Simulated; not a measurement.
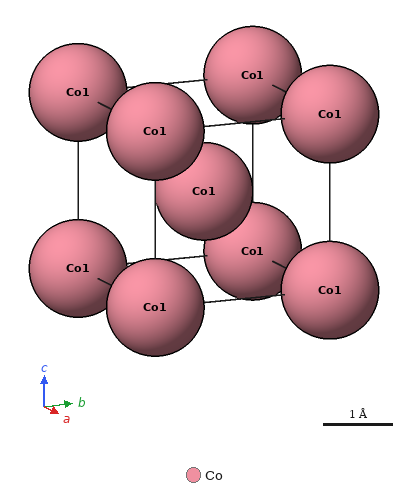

**Figure 1.** The structure as given in the input (spheres-only view of the cell 2 times as large as that of the calculation, set on its symmetry axes, seen slightly off an axis; atoms are numbered from 1 in the order of the input). An atom can appear more than once, as a periodic image.

## Geometry relaxation, with input and output: Co (part 1 of 2)

- system: Co (I4/mmm, 1 atom in the cell)
- method: DFT r2SCAN, scalar-relativistic, plane waves, PAW, spin-polarised

The structure was made by swapping elements on the sites of another compound; it need not be a known phase. It belongs to a series of runs on one base structure; here: Cu -> Co on all its sites, cell and atoms relaxed. Figures and captions count atoms from 1; the log counts them from 0 in places.

**Output**
```
Engine: dft, aarch64-unknown-linux-gnu
Pseudopotentials: kind: paw
Pseudopotential: Co, paw, valence charge 17, recommended cutoff 500 eV (meta_gga), Co.paw
Functional definition: r2SCAN
  parameter k0 = 0.174
  parameter k1 = 0.065
  parameter a1 = 4.9479
  exchange = r2scan_x(k0 = k0, k1 = k1, a1 = a1)
  correlation = r2scan_c
Crystal: 1 atoms, lattice volume = 10.454 Å³
Basis set: ecut = 500 eV, 281 PW (Γ), exchange–correlation on 72×72×72 points (64 copies of the dense FFT grid, shifted against one another)
Bands: 14, of which v1, the nominal top of the filled ones, is band 9 counted from 1 (8 counted from 0)
Symmetry: 16 space group operations
Space group: I4/mmm (ITA 139), of the structure as read, at distance tolerance 2.2e-5 Å
Magnetic group: BNS 139.531 (UNI 1191), of the structure as read, at distance tolerance 2.2e-5 Å
k-points: 102 of 1000
Non-local potential: Co, projectors of the file, l = 0: 3, l = 1: 2, l = 2: 3, l = 3: 1
PAW form: soft (Blöchl's): semilocal exchange-correlation on the pseudo side does not see the compensation charge
PAW frozen core: Co, regenerated for the run's functional (the file was generated under x = pbe(κ = 0.804, μ = 0.2195149727645171), c = pbe(β = 0.06672455060314922))
PAW one-centre angular grid: Co, 590 points (default); XC on 160 Gauss nodes
Initial density: superposition of atomic densities (chi_scale 0.1, normalization cell)
Starting moments: Σ|m| = 2.14 μB on 1 of 1 site
Initial wavefunctions: pseudopotential atomic-orbital guess
Functional: x = r2scan, c = r2scan; τ floored in thin density (d = 2e-4 eV/Å³)
SCF iter   1: F=—  HF=-5131.007720 eV  |F-HF|=—  |Δ(HF+E_count)|=         —  Δρ=1.16e-1 (↑2.61e-2 ↓1.16e-1)  dr2=1.19e0  dr2_τ=9.91e-3  dr2_m=2.14e-1  M=2.044 μB ∫|m|=2.132 μB  β_m=1.00  ethr=3.10e-3  ⟨swp⟩=5.0  Hψ=14038  notcnv=0
Mixer restart at iter 1: flushing history
preconditioner: auto → none  [metal: Δε(μ)=0.033 eV  Ē_g=16.763 eV  σ=0.100 eV  W_gap=0.19  n_scr=0 (ndim 8)  ℏωp=34.5 eV  f_vac=0.000  D(μ)=1.14/eV (n_scr^D=12)]
SCF iter   2: F=—  HF=-5130.743006 eV  |F-HF|=—  |Δ(HF+E_count)|=   2.65e-1  Δρ=2.90e-2 (↑2.90e-2 ↓1.87e-2)  dr2=6.69e-2  dr2_τ=6.21e-3  dr2_m=7.92e-3  M=1.975 μB ∫|m|=2.165 μB  β_m=1.00  ethr=3.10e-3  ⟨swp⟩=3.0  Hψ=7017  notcnv=0  defer=173  κ⁻¹=1.0e0(r=1)
SCF iter   3: F=—  HF=-5131.045213 eV  |F-HF|=—  |Δ(HF+E_count)|=         —  Δρ=1.60e-2 (↑9.83e-3 ↓1.60e-2)  dr2=1.55e-2  dr2_τ=5.61e-4  dr2_m=2.01e-3  M=1.926 μB ∫|m|=2.148 μB  β_m=1.00  ethr=3.94e-4  ⟨swp⟩=2.6  Hψ=5404  notcnv=0  defer=174
Mixer restart at iter 3: flushing history
SCF iter   4: F=—  HF=-5131.251042 eV  |F-HF|=—  |Δ(HF+E_count)|=   2.06e-1  Δρ=1.48e-2 (↑7.23e-3 ↓1.48e-2)  dr2=1.24e-2  dr2_τ=4.40e-4  dr2_m=3.08e-3  M=1.878 μB ∫|m|=2.123 μB  β_m=1.00  ethr=9.09e-5  ⟨swp⟩=2.4  Hψ=5593  notcnv=0  defer=174  κ⁻¹=1.0e0(r=1)
SCF iter   5: F=—  HF=-5131.404365 eV  |F-HF|=—  |Δ(HF+E_count)|=   1.53e-1  Δρ=9.05e-3 (↑6.19e-3 ↓9.05e-3)  dr2=7.97e-3  dr2_τ=2.01e-4  dr2_m=2.84e-4  M=1.855 μB ∫|m|=2.110 μB  β_m=1.00  ethr=7.28e-5  ⟨swp⟩=2.3  Hψ=5477  notcnv=0  defer=176  κ⁻¹=5.8e-1(r=2)
SCF iter   6: F=—  HF=-5131.528261 eV  |F-HF|=—  |Δ(HF+E_count)|=   1.24e-1  Δρ=4.50e-3 (↑3.70e-3 ↓4.50e-3)  dr2=3.15e-3  dr2_τ=4.03e-5  dr2_m=3.53e-5  M=1.833 μB ∫|m|=2.094 μB  β_m=1.00  ethr=4.69e-5  ⟨swp⟩=2.0  Hψ=5768  notcnv=0  defer=180  κ⁻¹=8.2e-2(r=3)
SCF iter   7: F=—  HF=-5131.551135 eV  |F-HF|=—  |Δ(HF+E_count)|=   2.29e-2  Δρ=3.61e-3 (↑2.79e-3 ↓3.61e-3)  dr2=1.90e-4  dr2_τ=1.25e-5  dr2_m=8.96e-4  M=1.830 μB ∫|m|=2.081 μB  β_m=1.00  ethr=1.85e-5  ⟨swp⟩=2.1  Hψ=5582  notcnv=0  defer=181  κ⁻¹=6.8e-3(r=4)
SCF iter   8: F=—  HF=-5131.551116 eV  |F-HF|=—  |Δ(HF+E_count)|=   1.93e-5  Δρ=1.08e-3 (↑1.08e-3 ↓7.68e-4)  dr2=2.38e-5  dr2_τ=1.69e-6  dr2_m=5.32e-5  M=1.830 μB ∫|m|=2.082 μB  β_m=1.00  ethr=1.12e-6  ⟨swp⟩=2.3  Hψ=4605  notcnv=0  defer=180  κ⁻¹=5.8e-3(r=5)
SCF iter   9: F=—  HF=-5131.551412 eV  |F-HF|=—  |Δ(HF+E_count)|=   2.97e-4  Δρ=5.72e-4 (↑3.50e-4 ↓5.72e-4)  dr2=1.28e-5  dr2_τ=4.09e-7  dr2_m=1.49e-6  M=1.830 μB ∫|m|=2.083 μB  β_m=1.00  ethr=1.40e-7  ⟨swp⟩=2.0  Hψ=4625  notcnv=0  defer=179  κ⁻¹=7.6e-4(r=6)
SCF iter  10: F=—  HF=-5131.551460 eV  |F-HF|=—  |Δ(HF+E_count)|=   4.74e-5  Δρ=5.99e-4 (↑2.74e-4 ↓5.99e-4)  dr2=1.52e-5  dr2_τ=2.41e-7  dr2_m=1.09e-5  M=1.830 μB ∫|m|=2.084 μB  β_m=1.00  ethr=7.51e-8  ⟨swp⟩=2.0  Hψ=4610  notcnv=0  defer=180  κ⁻¹=2.9e-4(r=7)
SCF iter  11: F=—  HF=-5131.551541 eV  |F-HF|=—  |Δ(HF+E_count)|=   8.11e-5  Δρ=2.22e-4 (↑1.64e-4 ↓2.22e-4)  dr2=1.23e-6  dr2_τ=5.87e-8  dr2_m=1.73e-6  M=1.830 μB ∫|m|=2.084 μB  β_m=1.00  ethr=7.51e-8  ⟨swp⟩=2.0  Hψ=4517  notcnv=0  defer=179  κ⁻¹=1.4e-4(r=8)
SCF iter  12: F=—  HF=-5131.551553 eV  |F-HF|=—  |Δ(HF+E_count)|=   1.26e-5  Δρ=1.54e-4 (↑6.43e-5 ↓1.54e-4)  dr2=6.91e-7  dr2_τ=1.82e-8  dr2_m=9.25e-7  M=1.830 μB ∫|m|=2.083 μB  β_m=1.00  ethr=7.26e-9  ⟨swp⟩=2.1  Hψ=4284  notcnv=0  defer=179  κ⁻¹=2.0e-5(r=8)
SCF iter  13: F=—  HF=-5131.551554 eV  |F-HF|=—  |Δ(HF+E_count)|=   5.88e-7  Δρ=5.77e-5 (↑2.92e-5 ↓5.77e-5)  dr2=1.89e-7  dr2_τ=3.92e-9  dr2_m=4.68e-8  M=1.830 μB ∫|m|=2.083 μB  β_m=1.00  ethr=4.07e-9  ⟨swp⟩=1.1  Hψ=2891  notcnv=0  defer=179  κ⁻¹=4.5e-6(r=8)
SCF iter  14: F=—  HF=-5131.551554 eV  |F-HF|=—  |Δ(HF+E_count)|=   3.62e-7  Δρ=2.79e-5 (↑1.26e-5 ↓2.79e-5)  dr2=5.08e-8  dr2_τ=7.40e-10  dr2_m=1.74e-8  M=1.830 μB ∫|m|=2.083 μB  β_m=1.00  ethr=1.11e-9  ⟨swp⟩=2.2  Hψ=4123  notcnv=0  defer=179  κ⁻¹=1.9e-6(r=8)
SCF iter  15: F=—  HF=-5131.551555 eV  |F-HF|=—  |Δ(HF+E_count)|=   1.49e-7  Δρ=2.24e-6 (↑2.09e-6 ↓2.24e-6)  dr2=4.48e-10  dr2_τ=8.19e-11  dr2_m=2.09e-11  M=1.830 μB ∫|m|=2.084 μB  β_m=1.00  ethr=2.99e-10  ⟨swp⟩=2.1  Hψ=4520  notcnv=0  defer=179  κ⁻¹=3.7e-7(r=8)
SCF iter  16: F=—  HF=-5131.551555 eV  |F-HF|=—  |Δ(HF+E_count)|=   4.35e-8  Δρ=1.97e-6 (↑1.25e-6 ↓1.97e-6)  dr2=5.53e-10  dr2_τ=2.78e-11  dr2_m=3.00e-11  M=1.830 μB ∫|m|=2.084 μB  β_m=1.00  ethr=2.64e-12  ⟨swp⟩=2.0  Hψ=4627  notcnv=0  defer=179  κ⁻¹=5.4e-7(r=8)
SCF iter  17: F=-5131.551555 eV  HF=-5131.551555 eV  |F-HF|=1.42e-9  |Δ(HF+E_count)|=   3.72e-8  Δρ=3.13e-6 (↑1.58e-6 ↓3.13e-6)  dr2=1.57e-9  dr2_τ=5.27e-12  dr2_m=6.63e-11  M=1.830 μB ∫|m|=2.084 μB  ethr=2.64e-12  ⟨swp⟩=4.4  Hψ=10588  notcnv=0
SCF 1 converged in 17 iterations: F = -5131.551555 eV  dr2 = 1.57e-9
  greatest PAW one-centre occupation: 1.004 electrons in one spin orbital (limit 2), on the Co atom at site 0 (counted from 0), in its partial waves of l = 1
relax step   1: F+E_penalty+E_count = -5131.55155464 eV  Δ(F+E_penalty+E_count) = +0.000e0 eV  max|allowed force component| = 0.000e0 eV/Å  Δτ_max = 0.0000 Å  P = +10.077 GPa  Ω = 10.454 Å³  (17 SCF iters, dr2 threshold 1.00e-7 eV, accepted)
Crystal: 1 atoms, lattice volume = 10.680 Å³
Initial density: handed on by an earlier stage of this run
Starting moments: Σ|m| = 2.14 μB on 1 of 1 site; this step starts from the density that it was given
Initial wavefunctions: those handed on with the density
iter 1 solved again at ethr=3.64e-5 eV; its pass at ethr=3.10e-3 eV (dr2=6.19e-3 eV) is discarded
SCF iter   1: F=—  HF=-5131.553849 eV  |F-HF|=—  |Δ(HF+E_count)|=         —  Δρ=5.47e-3 (↑5.15e-3 ↓5.47e-3)  dr2=6.54e-3  dr2_τ=6.02e-3  dr2_m=1.84e-4  M=1.827 μB ∫|m|=2.095 μB  β_m=1.00  ethr=3.64e-5  ⟨swp⟩=1.0  Hψ=19135  notcnv=0
preconditioner: auto → none  [metal: Δε(μ)=0.026 eV  Ē_g=17.241 eV  σ=0.100 eV  W_gap=0.15  n_scr=0 (ndim 8)  ℏωp=34.1 eV  f_vac=0.000  D(μ)=0.59/eV (n_scr^D=0)]
SCF iter   2: F=—  HF=-5131.565306 eV  |F-HF|=—  |Δ(HF+E_count)|=   1.15e-2  Δρ=2.41e-3 (↑2.41e-3 ↓1.34e-3)  dr2=4.01e-4  dr2_τ=3.13e-5  dr2_m=4.84e-5  M=1.828 μB ∫|m|=2.092 μB  β_m=1.00  ethr=3.64e-5  ⟨swp⟩=2.2  Hψ=5417  notcnv=0  κ⁻¹=1.0e0(r=1)
SCF iter   3: F=—  HF=-5131.565818 eV  |F-HF|=—  |Δ(HF+E_count)|=   5.12e-4  Δρ=9.59e-4 (↑9.59e-4 ↓9.27e-4)  dr2=8.85e-5  dr2_τ=4.98e-6  dr2_m=7.82e-7  M=1.828 μB ∫|m|=2.092 μB  β_m=1.00  ethr=2.36e-6  ⟨swp⟩=2.4  Hψ=4244  notcnv=0  κ⁻¹=5.9e-3(r=2)
SCF iter   4: F=—  HF=-5131.566348 eV  |F-HF|=—  |Δ(HF+E_count)|=   5.30e-4  Δρ=6.11e-4 (↑4.88e-4 ↓6.11e-4)  dr2=3.57e-5  dr2_τ=9.89e-7  dr2_m=6.19e-7  M=1.829 μB ∫|m|=2.092 μB  β_m=1.00  ethr=5.21e-7  ⟨swp⟩=2.2  Hψ=3942  notcnv=0  κ⁻¹=8.8e-4(r=3)
SCF iter   5: F=—  HF=-5131.566758 eV  |F-HF|=—  |Δ(HF+E_count)|=   4.10e-4  Δρ=3.49e-4 (↑2.61e-4 ↓3.49e-4)  dr2=2.23e-5  dr2_τ=8.17e-8  dr2_m=2.26e-7  M=1.829 μB ∫|m|=2.093 μB  β_m=1.00  ethr=2.10e-7  ⟨swp⟩=2.2  Hψ=4624  notcnv=0  κ⁻¹=5.2e-5(r=4)
SCF iter   6: F=—  HF=-5131.566890 eV  |F-HF|=—  |Δ(HF+E_count)|=   1.32e-4  Δρ=2.28e-4 (↑1.95e-4 ↓2.28e-4)  dr2=1.22e-5  dr2_τ=3.96e-8  dr2_m=4.24e-8  M=1.829 μB ∫|m|=2.094 μB  β_m=1.00  ethr=1.31e-7  ⟨swp⟩=2.2  Hψ=3971  notcnv=0  κ⁻¹=2.9e-5(r=5)
SCF iter   7: F=—  HF=-5131.567003 eV  |F-HF|=—  |Δ(HF+E_count)|=   1.13e-4  Δρ=2.53e-5 (↑2.53e-5 ↓2.42e-5)  dr2=6.71e-8  dr2_τ=1.04e-8  dr2_m=2.16e-9  M=1.829 μB ∫|m|=2.094 μB  β_m=1.00  ethr=7.19e-8  ⟨swp⟩=2.0  Hψ=4604  notcnv=0  κ⁻¹=1.0e-6(r=6)
SCF iter   8: F=—  HF=-5131.567004 eV  |F-HF|=—  |Δ(HF+E_count)|=   1.06e-6  Δρ=1.61e-5 (↑1.61e-5 ↓1.59e-5)  dr2=2.88e-8  dr2_τ=1.31e-9  dr2_m=8.54e-10  M=1.830 μB ∫|m|=2.094 μB  β_m=1.00  ethr=3.95e-10  ⟨swp⟩=2.2  Hψ=3936  notcnv=0  κ⁻¹=4.6e-7(r=7)
SCF iter   9: F=—  HF=-5131.567006 eV  |F-HF|=—  |Δ(HF+E_count)|=   2.01e-6  Δρ=5.87e-6 (↑4.49e-6 ↓5.87e-6)  dr2=2.40e-9  dr2_τ=1.38e-10  dr2_m=7.44e-10  M=1.830 μB ∫|m|=2.094 μB  β_m=1.00  ethr=1.69e-10  ⟨swp⟩=2.0  Hψ=4630  notcnv=0  κ⁻¹=5.5e-8(r=8)
SCF iter  10: F=-5131.567006 eV  HF=-5131.567006 eV  |F-HF|=5.78e-9  |Δ(HF+E_count)|=   1.69e-7  Δρ=7.01e-6 (↑4.18e-6 ↓7.01e-6)  dr2=6.16e-9  dr2_τ=2.68e-11  dr2_m=2.44e-10  M=1.830 μB ∫|m|=2.094 μB  ethr=1.41e-11  ⟨swp⟩=2.2  Hψ=9548  notcnv=0
SCF 2 converged in 10 iterations: F = -5131.567006 eV  dr2 = 6.16e-9
relax step   2: F+E_penalty+E_count = -5131.56700596 eV  Δ(F+E_penalty+E_count) = -1.545e-2 eV  max|allowed force component| = 0.000e0 eV/Å  Δτ_max = 0.0000 Å  P = +4.297 GPa  Ω = 10.680 Å³  energy of the carried Pulay correction = -2.277e-4 eV  (10 SCF iters, dr2 threshold 1.00e-7 eV, accepted)
Crystal: 1 atoms, lattice volume = 10.853 Å³
iter 1 solved again at ethr=2.20e-5 eV; its pass at ethr=3.10e-3 eV (dr2=3.74e-3 eV) is discarded
SCF iter   1: F=—  HF=-5131.561387 eV  |F-HF|=—  |Δ(HF+E_count)|=         —  Δρ=4.93e-3 (↑3.69e-3 ↓4.93e-3)  dr2=4.08e-3  dr2_τ=5.40e-3  dr2_m=2.26e-4  M=1.825 μB ∫|m|=2.101 μB  β_m=1.00  ethr=2.20e-5  ⟨swp⟩=1.5  Hψ=19771  notcnv=0
preconditioner: auto → none  [metal: Δε(μ)=0.022 eV  Ē_g=17.042 eV  σ=0.100 eV  W_gap=0.12  n_scr=0 (ndim 8)  ℏωp=33.8 eV  f_vac=0.000  D(μ)=0.66/eV (n_scr^D=12)]
SCF iter   2: F=—  HF=-5131.571497 eV  |F-HF|=—  |Δ(HF+E_count)|=   1.01e-2  Δρ=2.02e-3 (↑2.02e-3 ↓1.26e-3)  dr2=2.97e-4  dr2_τ=1.94e-5  dr2_m=3.29e-5  M=1.825 μB ∫|m|=2.099 μB  β_m=1.00  ethr=2.20e-5  ⟨swp⟩=2.3  Hψ=5655  notcnv=0  κ⁻¹=1.0e0(r=1)
SCF iter   3: F=—  HF=-5131.571775 eV  |F-HF|=—  |Δ(HF+E_count)|=   2.78e-4  Δρ=8.74e-4 (↑8.74e-4 ↓8.72e-4)  dr2=7.49e-5  dr2_τ=3.97e-6  dr2_m=7.52e-7  M=1.825 μB ∫|m|=2.099 μB  β_m=1.00  ethr=1.75e-6  ⟨swp⟩=2.3  Hψ=3897  notcnv=0  κ⁻¹=7.7e-3(r=2)
SCF iter   4: F=—  HF=-5131.572063 eV  |F-HF|=—  |Δ(HF+E_count)|=   2.88e-4  Δρ=5.29e-4 (↑4.33e-4 ↓5.29e-4)  dr2=2.44e-5  dr2_τ=7.19e-7  dr2_m=4.52e-7  M=1.825 μB ∫|m|=2.099 μB  β_m=1.00  ethr=4.41e-7  ⟨swp⟩=2.2  Hψ=3913  notcnv=0  κ⁻¹=1.1e-3(r=3)
SCF iter   5: F=—  HF=-5131.572277 eV  |F-HF|=—  |Δ(HF+E_count)|=   2.14e-4  Δρ=2.65e-4 (↑1.92e-4 ↓2.65e-4)  dr2=1.13e-5  dr2_τ=5.90e-8  dr2_m=1.82e-7  M=1.826 μB ∫|m|=2.100 μB  β_m=1.00  ethr=1.43e-7  ⟨swp⟩=2.2  Hψ=4624  notcnv=0  κ⁻¹=6.3e-5(r=4)
SCF iter   6: F=—  HF=-5131.572327 eV  |F-HF|=—  |Δ(HF+E_count)|=   5.00e-5  Δρ=1.90e-4 (↑1.48e-4 ↓1.90e-4)  dr2=6.90e-6  dr2_τ=3.22e-8  dr2_m=5.51e-8  M=1.826 μB ∫|m|=2.100 μB  β_m=1.00  ethr=6.65e-8  ⟨swp⟩=1.9  Hψ=3809  notcnv=0  κ⁻¹=2.7e-5(r=5)
SCF iter   7: F=—  HF=-5131.572385 eV  |F-HF|=—  |Δ(HF+E_count)|=   5.75e-5  Δρ=2.92e-5 (↑2.34e-5 ↓2.92e-5)  dr2=8.20e-8  dr2_τ=6.37e-9  dr2_m=3.72e-9  M=1.826 μB ∫|m|=2.101 μB  β_m=1.00  ethr=4.06e-8  ⟨swp⟩=2.0  Hψ=4607  notcnv=0  κ⁻¹=6.3e-7(r=6)
SCF iter   8: F=—  HF=-5131.572386 eV  |F-HF|=—  |Δ(HF+E_count)|=   1.57e-6  Δρ=1.61e-5 (↑1.61e-5 ↓1.60e-5)  dr2=2.30e-8  dr2_τ=9.53e-10  dr2_m=5.28e-10  M=1.826 μB ∫|m|=2.101 μB  β_m=1.00  ethr=4.82e-10  ⟨swp⟩=2.0  Hψ=4490  notcnv=0  κ⁻¹=4.6e-7(r=7)
SCF iter   9: F=—  HF=-5131.572387 eV  |F-HF|=—  |Δ(HF+E_count)|=   5.88e-7  Δρ=5.60e-6 (↑4.26e-6 ↓5.60e-6)  dr2=2.07e-9  dr2_τ=5.19e-11  dr2_m=6.55e-10  M=1.826 μB ∫|m|=2.101 μB  β_m=1.00  ethr=1.35e-10  ⟨swp⟩=2.0  Hψ=4610  notcnv=0  κ⁻¹=9.5e-8(r=8)
SCF iter  10: F=-5131.572387 eV  HF=-5131.572387 eV  |F-HF|=2.44e-9  |Δ(HF+E_count)|=   6.69e-8  Δρ=5.81e-6 (↑3.43e-6 ↓5.81e-6)  dr2=4.03e-9  dr2_τ=1.81e-11  dr2_m=1.80e-10  M=1.826 μB ∫|m|=2.101 μB  ethr=1.22e-11  ⟨swp⟩=1.7  Hψ=8888  notcnv=0
SCF 3 converged in 10 iterations: F = -5131.572387 eV  dr2 = 4.03e-9
relax step   3: F+E_penalty+E_count = -5131.57238679 eV  Δ(F+E_penalty+E_count) = -5.381e-3 eV  max|allowed force component| = 0.000e0 eV/Å  Δτ_max = 0.0000 Å  P = +0.240 GPa  Ω = 10.853 Å³  energy of the carried Pulay correction = -3.954e-4 eV  (10 SCF iters, dr2 threshold 1.00e-7 eV, accepted)
Crystal: 1 atoms, lattice volume = 10.866 Å³
Basis set: ecut = 500 eV, 249 PW (Γ), exchange–correlation on 72×72×72 points (64 copies of the dense FFT grid, shifted against one another)
iter 1 solved again at ethr=3.15e-7 eV; its pass at ethr=3.10e-3 eV (dr2=5.36e-5 eV) is discarded
```

Timing: the r2SCAN cell relaxation behind this took 25 s of wall time on one thread of Arm Neoverse V2, with a peak memory of 0.32 GiB. Command: `dft run input.yaml --threads 1 --pin off --max-ram 2560MiB --backend cpu --events-out ev --progress --plain --runs-dir out`. The host was shared with other jobs. The program was a development build.
